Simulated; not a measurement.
## Magnetic state of Fe2Pd3Au3 from several starts

Aim: find out whether Fe2Pd3Au3 carries moments, and which collinear order costs least.

Program: an electronic-structure code. Level of theory: PBEsol; plane-wave spin-polarised DFT, collinear, default PAW files, self-consistent single point. Results are calculated unless marked as measured.

### Step 1. Set-up

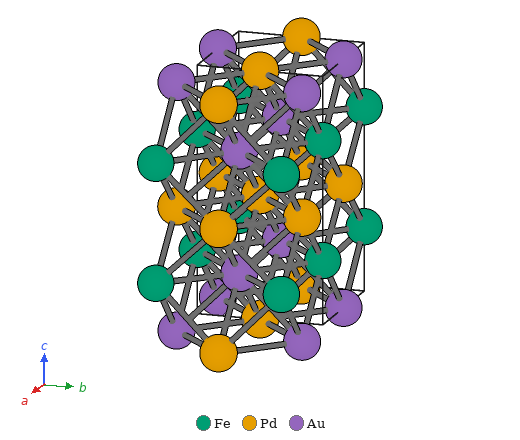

Start, viewed slightly off an axis; iron teal, palladium orange, gold purple. 2×1×1 cells are drawn. Some periodic images of atoms are drawn too.

### Step 2. Start 1: ferro ++

The first start has every moment pointing the same way.

Contents of input.yaml:

```yaml
crystal:
  lattice:
    - [3.984691, 0.0, 0.0]
    - [0.0, 3.988563, 0.0]
    - [0.0, 0.0, 7.783193]
  atoms:
    - { symbol: Fe, position: [0.0, 0.0, 0.741394], spin: 2.8 }
    - { symbol: Fe, position: [0.0, 0.0, 0.258606], spin: 2.8 }
    - { symbol: Pd, position: [0.5, 0.0, 0.5] }
    - { symbol: Pd, position: [0.0, 0.5, 0.0] }
    - { symbol: Pd, position: [0.0, 0.5, 0.5] }
    - { symbol: Au, position: [0.5, 0.5, 0.746602] }
    - { symbol: Au, position: [0.5, 0.5, 0.253398] }
    - { symbol: Au, position: [0.5, 0.0, 0.0] }
magnetization:
  spin_polarized: true
kpoints:
  mp_grid: { grid: [10, 10, 6] }
hamiltonian:
  xc: pbesol
scf:
  occupations: { method: fermi_dirac, width: 0.15 }
  lower_state_search: "off"
checkpoint:
  write: ground.run
  compress: false
  write_wavefunctions: false
  write_every: 100000
```

On the command line:

```bash
$ dft run input.yaml --threads 4 --pin off --max-ram 8192MiB --backend cpu --events-out ev --progress --plain --runs-dir out
```

Numbers of over 12 decimals in the logs are rounded to 6 here.

The log of the run:

```text
band count auto-derived: 91 (N_el = 143.0; filled up to band 72; 90 by the electrons, moments and atoms)
Engine: dft, aarch64-unknown-linux-gnu
Pseudopotentials: kind: paw
Pseudopotential: Fe, paw, valence charge 16, recommended cutoff 420 eV (normal), Fe.paw
Pseudopotential: Pd, paw, valence charge 18, recommended cutoff 420 eV (normal), Pd.paw
Pseudopotential: Au, paw, valence charge 19, recommended cutoff 420 eV (normal), Au.paw
Functional definition: PBEsol
  exchange = pbesol_x
  correlation = pbesol_c
Crystal: 8 atoms, lattice volume = 123.700 Å³
Basis set: ecut = 420 eV, 2427 PW (Γ)
Bands: 91, of which v1, the nominal top of the filled ones, is band 72 counted from 1 (71 counted from 0)
Symmetry: 8 space group operations
Space group: Pmmm (ITA 47), of the structure as read, at distance tolerance 5.0e-5 Å
Magnetic group: BNS 47.249 (UNI 347), of the structure as read, at distance tolerance 5.0e-5 Å
k-points: 144 of 600
Non-local potential: Fe, projectors of the file, l = 0: 3, l = 1: 2, l = 2: 3, l = 3: 1
Non-local potential: Pd, projectors of the file, l = 0: 2, l = 1: 2, l = 2: 2, l = 3: 1
Non-local potential: Au, projectors of the file, l = 0: 3, l = 1: 2, l = 2: 2, l = 3: 1
PAW form: soft (Blöchl's): semilocal exchange-correlation on the pseudo side does not see the compensation charge
PAW frozen core: Fe, regenerated for the run's functional, and the local potential with it (the file was generated under x = pbe(κ = 0.804, μ = 0.219515), c = pbe(β = 0.066725))
PAW frozen core: Pd, regenerated for the run's functional, and the local potential with it (the file was generated under x = pbe(κ = 0.804, μ = 0.219515), c = pbe(β = 0.066725))
PAW frozen core: Au, regenerated for the run's functional, and the local potential with it (the file was generated under x = pbe(κ = 0.804, μ = 0.219515), c = pbe(β = 0.066725))
PAW one-centre angular grid: Fe, 590 points (default); XC on 64 Gauss nodes
PAW one-centre angular grid: Pd, 590 points (default); XC on 64 Gauss nodes
PAW one-centre angular grid: Au, 590 points (default); XC on 64 Gauss nodes
Initial density: superposition of atomic densities (chi_scale 0.1, normalization cell, long waves kept (reshape's long-wave potential 0.02 eV rms))
Starting moments: Σ|m| = 5.6 μB on 2 of 8 sites
Initial wavefunctions: pseudopotential atomic-orbital guess
Functional: x = pbesol(κ = 0.804, μ = 0.123457), c = pbesol(β = 0.046)
SCF iter   1: F=—  HF=-68684.620486 eV  |F-HF|=—  |Δ(HF+E_count)|=         —  Δρ=3.63e-1 (↑1.73e-1 ↓3.63e-1)  dr2=4.63e2  dr2_m=1.75e1  M=0.632 μB ∫|m|=0.759 μB  β_m=0.30  ethr=3.10e-3  ⟨swp⟩=5.1  Hψ=82467  notcnv=0  defer=565
preconditioner: auto → Kerker (q_TF=auto, 2.795 Å⁻¹)  [metal: Δε(μ)=0.003 eV  Ē_g=9.554 eV  σ=0.150 eV  W_gap=0.00  n_scr=46 (ndim 8)  ℏωp=29.7 eV  f_vac=0.000  D(μ)=10.68/eV (n_scr^D=140)]
spin=Collinear: Kerker preconditioning applied to the charge; magnetization (m = ρ↑ − ρ↓) channel mixes plain (no charge-response kernel on spin).
SCF iter   2: F=—  HF=-68650.712687 eV  |F-HF|=—  |Δ(HF+E_count)|=    3.39e1  Δρ=1.95e-1 (↑1.49e-1 ↓1.95e-1)  dr2=1.15e2  dr2_m=1.12e0  M=6.520 μB ∫|m|=6.553 μB  β_m=1.00  ethr=3.10e-3  ⟨swp⟩=4.0  Hψ=62510  notcnv=0  defer=1526
SCF iter   3: F=—  HF=-68640.099852 eV  |F-HF|=—  |Δ(HF+E_count)|=    1.06e1  Δρ=4.34e-2 (↑3.04e-2 ↓4.34e-2)  dr2=1.25e1  dr2_m=1.08e-1  M=6.039 μB ∫|m|=6.194 μB  β_m=0.30  ethr=3.10e-3  ⟨swp⟩=3.6  Hψ=59661  notcnv=0  defer=1371
SCF iter   4: F=—  HF=-68638.730234 eV  |F-HF|=—  |Δ(HF+E_count)|=    1.37e0  Δρ=4.53e-2 (↑1.87e-2 ↓4.53e-2)  dr2=1.40e0  dr2_m=8.66e-1  M=7.030 μB ∫|m|=7.187 μB  β_m=1.00  ethr=3.10e-3  ⟨swp⟩=2.6  Hψ=44069  notcnv=0  defer=1708
SCF iter   5: F=—  HF=-68638.519513 eV  |F-HF|=—  |Δ(HF+E_count)|=   2.11e-1  Δρ=1.24e-2 (↑7.94e-3 ↓1.24e-2)  dr2=2.08e-1  dr2_m=4.97e-2  M=7.142 μB ∫|m|=7.355 μB  β_m=1.00  ethr=9.80e-4  ⟨swp⟩=2.0  Hψ=45767  notcnv=0  defer=1711
SCF iter   6: F=—  HF=-68638.764487 eV  |F-HF|=—  |Δ(HF+E_count)|=   2.45e-1  Δρ=1.58e-2 (↑3.66e-3 ↓1.58e-2)  dr2=3.86e-1  dr2_m=7.52e-2  M=7.432 μB ∫|m|=7.657 μB  β_m=1.00  ethr=1.46e-4  ⟨swp⟩=2.3  Hψ=49209  notcnv=0  defer=1672
SCF iter   7: F=—  HF=-68638.845900 eV  |F-HF|=—  |Δ(HF+E_count)|=   8.14e-2  Δρ=1.94e-3 (↑1.94e-3 ↓1.70e-3)  dr2=1.20e-2  dr2_m=7.73e-4  M=7.393 μB ∫|m|=7.634 μB  β_m=0.30  ethr=1.46e-4  ⟨swp⟩=1.5  Hψ=29700  notcnv=0  defer=1655
SCF iter   8: F=—  HF=-68638.985836 eV  |F-HF|=—  |Δ(HF+E_count)|=   1.40e-1  Δρ=1.50e-3 (↑1.50e-3 ↓1.45e-3)  dr2=4.53e-3  dr2_m=1.57e-3  M=7.426 μB ∫|m|=7.673 μB  β_m=1.00  ethr=8.39e-6  ⟨swp⟩=2.0  Hψ=47440  notcnv=0  defer=1641
SCF iter   9: F=—  HF=-68639.055727 eV  |F-HF|=—  |Δ(HF+E_count)|=   6.99e-2  Δρ=2.07e-3 (↑1.78e-3 ↓2.07e-3)  dr2=2.02e-2  dr2_m=2.53e-4  M=7.408 μB ∫|m|=7.669 μB  β_m=0.30  ethr=3.17e-6  ⟨swp⟩=2.0  Hψ=46748  notcnv=0  defer=1641
SCF iter  10: F=—  HF=-68639.095733 eV  |F-HF|=—  |Δ(HF+E_count)|=   4.00e-2  Δρ=2.69e-3 (↑1.86e-3 ↓2.69e-3)  dr2=2.73e-3  dr2_m=5.72e-3  M=7.489 μB ∫|m|=7.750 μB  β_m=1.00  ethr=3.17e-6  ⟨swp⟩=2.1  Hψ=38692  notcnv=0  defer=1641
[...]
spin-set hold released at iteration 12 (site moments contracting): the magnetisation degrees of freedom join the quasi-Newton model from the next iteration; the mixer history was flushed
[...]
SCF iter  18: F=—  HF=-68639.144237 eV  |F-HF|=—  |Δ(HF+E_count)|=   2.03e-7  Δρ=5.46e-5 (↑3.58e-5 ↓5.46e-5)  dr2=1.34e-5  dr2_m=1.86e-7  M=7.577 μB ∫|m|=7.856 μB  β_m=0.76  ethr=2.03e-8  ⟨swp⟩=2.0  Hψ=29631  notcnv=0  defer=1633
SCF iter  19: F=—  HF=-68639.144236 eV  |F-HF|=—  |Δ(HF+E_count)|=   1.29e-6  Δρ=3.36e-5 (↑1.33e-5 ↓3.36e-5)  dr2=3.05e-6  dr2_m=1.48e-7  M=7.578 μB ∫|m|=7.856 μB  β_m=0.88  ethr=9.40e-9  ⟨swp⟩=2.0  Hψ=29063  notcnv=0  defer=1633
SCF iter  20: F=—  HF=-68639.144236 eV  |F-HF|=—  |Δ(HF+E_count)|=   3.32e-8  Δρ=1.41e-5 (↑9.44e-6 ↓1.41e-5)  dr2=6.24e-7  dr2_m=1.07e-8  M=7.577 μB ∫|m|=7.856 μB  β_m=0.73  ethr=2.14e-9  ⟨swp⟩=1.0  Hψ=24564  notcnv=0  defer=1633
iter 21 met the thresholds in force, and the SCF goes on: an eigenvalue changes by 1.24 meV, over its tolerance of 0.50 meV (output.eigenvalues, Limitations)
SCF iter  21: F=-68639.144236 eV  HF=-68639.144236 eV  |F-HF|=6.73e-8  |Δ(HF+E_count)|=   6.85e-8  Δρ=7.27e-6 (↑1.43e-6 ↓7.27e-6)  dr2=8.85e-8  dr2_m=1.31e-8  M=7.577 μB ∫|m|=7.856 μB  β_m=0.86  ethr=6.99e-11  ⟨swp⟩=1.2  Hψ=58971  notcnv=0
iter 22 met the thresholds in force, and the SCF goes on: an eigenvalue changes by 0.90 meV, over its tolerance of 0.50 meV (output.eigenvalues, Limitations)
SCF iter  22: F=-68639.144236 eV  HF=-68639.144236 eV  |F-HF|=4.15e-8  |Δ(HF+E_count)|=   3.64e-9  Δρ=4.67e-6 (↑1.22e-6 ↓4.67e-6)  dr2=4.78e-8  dr2_m=3.81e-9  M=7.577 μB ∫|m|=7.856 μB  β_m=1.00  ethr=6.19e-11  ⟨swp⟩=1.0  Hψ=51943  notcnv=0
Mixer restart at iter 22: flushing history
SCF iter  23: F=-68639.144230 eV  HF=-68639.144236 eV  |F-HF|=6.11e-6  |Δ(HF+E_count)|=   4.59e-7  Δρ=5.11e-5 (↑1.42e-5 ↓5.11e-5)  dr2=6.36e-6  dr2_m=4.27e-7  M=7.578 μB ∫|m|=7.856 μB  β_m=1.00  ethr=3.34e-11  ⟨swp⟩=2.6  Hψ=46689  notcnv=0  defer=1633  κ⁻¹=1.0e0(r=1)
SCF iter  24: F=-68639.144236 eV  HF=-68639.144236 eV  |F-HF|=3.81e-8  |Δ(HF+E_count)|=   4.58e-7  Δρ=2.24e-6 (↑1.42e-6 ↓2.24e-6)  dr2=4.00e-8  dr2_m=3.64e-10  M=7.577 μB ∫|m|=7.856 μB  ethr=3.34e-11  ⟨swp⟩=1.0  Hψ=73851  notcnv=0
SCF 1 converged in 24 iterations: F = -68639.144236 eV  dr2 = 4.00e-8
  greatest PAW one-centre occupation: 1.003 electrons in one spin orbital (limit 2), on the Fe atom at site 1 (counted from 0), in its partial waves of l = 1
SCF converged after 24 iterations
an eigenvalue changed by more than its tolerance at an iteration that met the thresholds in force, so the SCF went on 2 times, its first undamped step at iteration 22: the last check found none over its tolerance
Magnetization: 7.5771 μB (75.2885 up, 67.7115 down)
Absolute magnetization: 7.8565 μB (∫|ρ↑−ρ↓|, with the PAW one-centre terms)
Spin contamination: 0.2167 ħ² per cell (⟨S²⟩ above its minimum at these occupations)
Per-site moments (μB) at R_I (Å): [(3.236527, 1.129632), (3.236527, 1.129632), (0.294885, 1.129632), (0.228838, 1.156413), (0.284673, 1.130213), (0.105586, 1.141168), (0.105586, 1.141168), (0.087051, 1.156981)]
Free energy (F): -68639.144236 eV
Harris-Foulkes:  -68639.144236 eV  (|F-HF|=3.81e-8)
Internal energy: -68638.538227 eV  (E = F + TS)
E sigma→0 (E₀):  -68638.841231 eV
Entropy (-TS):   -0.606009 eV (-75.751 meV/atom)
Fermi energy:    19.132389 eV
--- Per-component energies (eV) ---
  E_band       = -1612.703630
  E_kinetic    = 4037.319846
  E_local      = -15058.108419  (includes V_loc(G=0)·N_el)
  E_nonlocal   = 1342.106844
  E_hartree    = 6250.725953
  E_xc         = -1412.158426
  E_vxc        = -1753.733332  (∫ρ·V_xc dr)
  E_paw        = -42426.239975  (= ΣΔE_a)
  E_vpaw       = -2681.753748  (= ΣTr[D̂ρ^β])
  E_aug_tail   = 0.006642  (compensation charges beyond the density's cutoff)
  E_ewald      = -21374.385104
  E_core_change = 2.194413  (= ΣΔE_core)
  E_smearing   = -0.606009  (= −TS)
  E_closure    = 0.000000  (closes the sum)
  Σ components = -68639.144236   (vs F -68639.144236, Δ=0.00e0)
```

Wall time 2.4 min (4 threads of Arm Neoverse V1, shared host); peak memory 2 GiB; 9.5 min of CPU time.

Reading the cycles: dr2 is the Hartree energy of the density residual (eV), the measure of convergence; HF is the Harris–Foulkes estimate of the energy, which meets the free energy F at convergence.

Site moment by atom:

```tsv
atom	site moment (μB)
Fe1	3.24
Fe2	3.24
Pd3	0.29
Pd4	0.23
Pd5	0.28
Au6	0.11
Au7	0.11
Au8	0.09
```

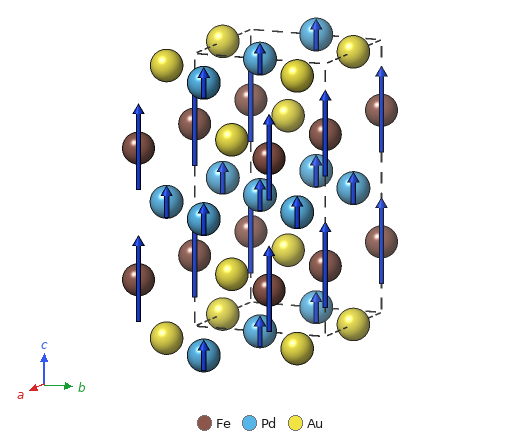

Site moment as arrows, the longest 3.24 μB. Up and down stand for the sign. Arrows give size and sign along the axis of quantisation, drawn up and down the page. Each arrow also spans its atom, so small moments look longer than they are. 2×1×1 cells are drawn. Some periodic images of atoms are drawn too.

The run ends ferromagnetic, with moments up to 3.24 μB.

### Step 3. Start 2: antiferro +−

Opposed moments come next; the k mesh has the same density, so that energies compare.

input.yaml, as its differences from that of step 2:

```diff
@@ -7,3 +7,3 @@
     - { symbol: Fe, position: [0.0, 0.0, 0.741394], spin: 2.8 }
-    - { symbol: Fe, position: [0.0, 0.0, 0.258606], spin: 2.8 }
+    - { symbol: Fe, position: [0.0, 0.0, 0.258606], spin: -2.8 }
     - { symbol: Pd, position: [0.5, 0.0, 0.5] }
```

The log of the run:

```text
[...]
Crystal: 8 atoms, lattice volume = 123.700 Å³
Basis set: ecut = 420 eV, 2427 PW (Γ)
Bands: 91, of which v1, the nominal top of the filled ones, is band 72 counted from 1 (71 counted from 0)
Symmetry: 4 space group operations
[...]
k-points: 144 of 600 (time reversal used)
[...]
Starting moments: Σ|m| = 5.6 μB on 2 of 8 sites
Starting magnetic order: antiferromagnet; an inversion exchanges its spin sublattices: spin-degenerate at every k-point
[...]
SCF iter   1: F=—  HF=-68684.618707 eV  |F-HF|=—  |Δ(HF+E_count)|=         —  Δρ=2.85e-1 (↑2.85e-1 ↓2.85e-1)  dr2=4.64e2  dr2_m=1.75e1  M=0.000 μB ∫|m|=0.551 μB  β_m=0.30  ethr=3.10e-3  ⟨swp⟩=5.0  Hψ=82176  notcnv=0  defer=750
[...]
SCF iter  19: F=-68639.275411 eV  HF=-68639.275411 eV  |F-HF|=3.22e-8  |Δ(HF+E_count)|=   8.24e-9  Δρ=3.10e-6 (↑2.38e-6 ↓3.10e-6)  dr2=3.63e-8  dr2_m=2.40e-9  M=0.000 μB ∫|m|=7.068 μB  ethr=6.99e-11  ⟨swp⟩=2.0  Hψ=46464  notcnv=0
SCF 1 converged in 19 iterations: F = -68639.275411 eV  dr2 = 3.63e-8
[...]
SCF converged after 19 iterations
Magnetization: 0.0000 μB (71.5000 up, 71.5000 down)
Absolute magnetization: 7.0897 μB (∫|ρ↑−ρ↓|, with the PAW one-centre terms)
[...]
Per-site moments (μB) at R_I (Å): [(3.268252, 1.129632), (-3.268217, 1.129632), (2.8234077500057257e-7, 1.129632), (3.9332913109009933e-7, 1.156413), (2.0220175826764224e-7, 1.130213), (0.055368, 1.141168), (-0.055367, 1.141168), (5.530082802484184e-7, 1.156981)]
Free energy (F): -68639.275411 eV
[...]
Internal energy: -68638.747477 eV  (E = F + TS)
E sigma→0 (E₀):  -68639.011444 eV
Entropy (-TS):   -0.527934 eV (-65.992 meV/atom)
Fermi energy:    19.123356 eV
[...]
```

Elapsed: 3.1 min, on 4 threads; peak memory 2.1 GiB; 12 min of CPU time.

Site moment by atom:

```tsv
atom	site moment (μB)
Fe1	3.27
Fe2	-3.27
Pd3	0.00
Pd4	0.00
Pd5	0.00
Au6	0.06
Au7	-0.06
Au8	0.00
```

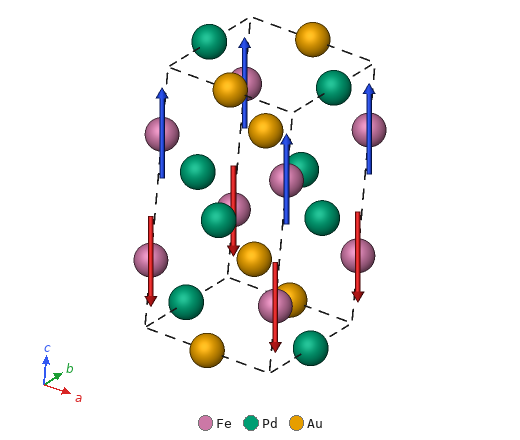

Site moment as arrows, the longest 3.27 μB. Up and down stand for the sign. Arrows give size and sign along the axis of quantisation, drawn up and down the page. The two directions have two colours. Some periodic images of atoms are drawn too.

The run ends antiferromagnetic, with moments up to 3.27 μB, 16.4 meV an atom below the first run in free energy.

### Step 4. Start 3: antiferro q=(0,0,1/2) +−−+

Wavevectors q are in fractions of the reciprocal vectors of the first cell as typed.

The cell is doubled to 16 atoms to hold this order.

Contents of input.yaml:

```yaml
crystal:
  lattice:
    - [3.984691, 0.0, 0.0]
    - [0.0, 3.988563, 0.0]
    - [0.0, 0.0, 15.566386]
  atoms:
    - { symbol: Fe, position: [0.0, 0.0, 0.370697], spin: 2.8 }
    - { symbol: Fe, position: [0.0, 0.0, 0.870697], spin: -2.8 }
    - { symbol: Fe, position: [0.0, 0.0, 0.129303], spin: -2.8 }
    - { symbol: Fe, position: [0.0, 0.0, 0.629303], spin: 2.8 }
    - { symbol: Pd, position: [0.5, 0.0, 0.25] }
    - { symbol: Pd, position: [0.5, 0.0, 0.75] }
    - { symbol: Pd, position: [0.0, 0.5, 0.0] }
    - { symbol: Pd, position: [0.0, 0.5, 0.5] }
    - { symbol: Pd, position: [0.0, 0.5, 0.25] }
    - { symbol: Pd, position: [0.0, 0.5, 0.75] }
    - { symbol: Au, position: [0.5, 0.5, 0.373301] }
    - { symbol: Au, position: [0.5, 0.5, 0.873301] }
    - { symbol: Au, position: [0.5, 0.5, 0.126699] }
    - { symbol: Au, position: [0.5, 0.5, 0.626699] }
    - { symbol: Au, position: [0.5, 0.0, 0.0] }
    - { symbol: Au, position: [0.5, 0.0, 0.5] }
magnetization:
  spin_polarized: true
kpoints:
  mp_grid: { grid: [10, 10, 3] }
hamiltonian:
  xc: pbesol
scf:
  occupations: { method: fermi_dirac, width: 0.15 }
  lower_state_search: "off"
checkpoint:
  write: ground.run
  compress: false
  write_wavefunctions: false
  write_every: 100000
```

The log of the run:

```text
[...]
Crystal: 16 atoms, lattice volume = 247.400 Å³
Basis set: ecut = 420 eV, 4853 PW (Γ)
Bands: 181, of which v1, the nominal top of the filled ones, is band 143 counted from 1 (142 counted from 0)
Symmetry: 8 space group operations
[...]
k-points: 72 of 300
[...]
Starting moments: Σ|m| = 11.2 μB on 4 of 16 sites
[...]
Free energy (F): -137278.407791 eV
[...]
Internal energy: -137277.312793 eV  (E = F + TS)
E sigma→0 (E₀):  -137277.860292 eV
Entropy (-TS):   -1.094998 eV (-68.437 meV/atom)
Fermi energy:    19.100438 eV
[...]
[key lines of the parts left out:]
SCF converged after 20 iterations
Magnetization: 0.0000 μB (143.0000 up, 143.0000 down)
```

Wall time 1.8 min (4 threads); peak memory 3.6 GiB.

Site moment by atom:

```tsv
atom	site moment (μB)
Fe1	3.28
Fe2	-3.28
Fe3	-3.28
Fe4	3.28
Pd5	0.00
Pd6	0.00
Pd7	-0.22
Pd8	0.22
Pd9	0.00
Pd10	0.00
Au11	0.07
Au12	-0.07
Au13	-0.07
Au14	0.07
Au15	-0.08
Au16	0.08
```

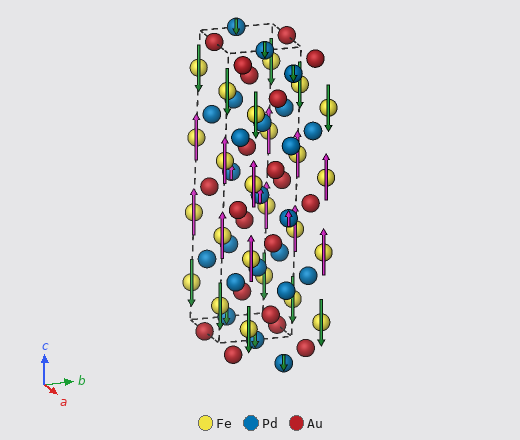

Site moment as arrows, the longest 3.28 μB. Up and down stand for the sign. Arrows give size and sign along the axis of quantisation, drawn up and down the page. Each arrow also spans its atom, so small moments look longer than they are. The two directions have two colours. 2×1×1 cells are drawn. Some periodic images of atoms are drawn too.

The run ends antiferromagnetic, with moments up to 3.28 μB, 7.46 meV an atom below the first run in free energy.

[end of part 1 of 2]

[Logs and program files are shortened in this print: banners, set-up blocks, solver, clock and traceback lines can be left out without a mark of their own.]

[Logs are printed without paths, hosts, clocks, repeated set-up lines and the standing remarks that a program may print on its own settings, such as how far it seeks lower states.]

[Hosts, paths, dates, database ids (printed as entryN), source tags and the programs' standing remarks are cut or masked in the printed files.]

[Where a cell is said to come from a database of computed structures, the database is the Materials Project.]
